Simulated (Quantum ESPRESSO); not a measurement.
# Neighbours in BAs, shell by shell

BAs, cubic, space group F4̄3m (No. 216), a = 4.780 Å. The picture shows the structure after relaxing cell and atoms with PBEsol in Quantum ESPRESSO.

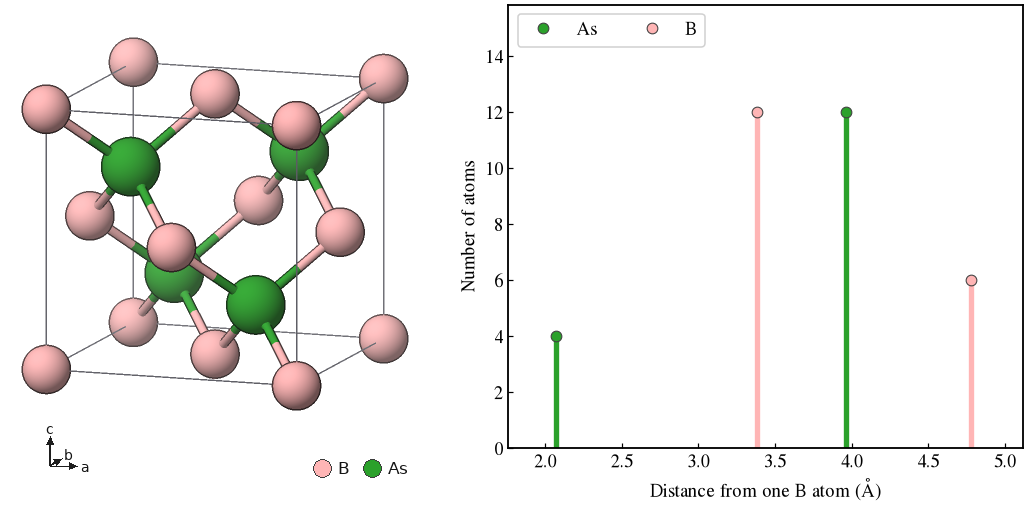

Counting outward from one B, the atoms come in shells: 4 As at 2.07 Å, 12 B at 3.38 Å, 12 As at 3.96 Å and 6 B at 4.78 Å. A pair distribution function has its peaks at these distances, each broadened by the atoms' motion. The nearest other B atoms lie 3.38 Å away, 1.63 times as far as the first shell.

```
distance (Å)  element  atoms
       2.070       As      4
       3.380        B     12
       3.964       As     12
       4.780        B      6
```

Run time: 9.5 s on 4 MPI ranks of Arm Neoverse V1, shared host (Quantum ESPRESSO's pw.x, cell relaxation, PBEsol, BAs, 2 atoms, k-mesh 10×10×10, cutoff 612.3 eV).

[This study's Quantum ESPRESSO runs used version 7.5.]
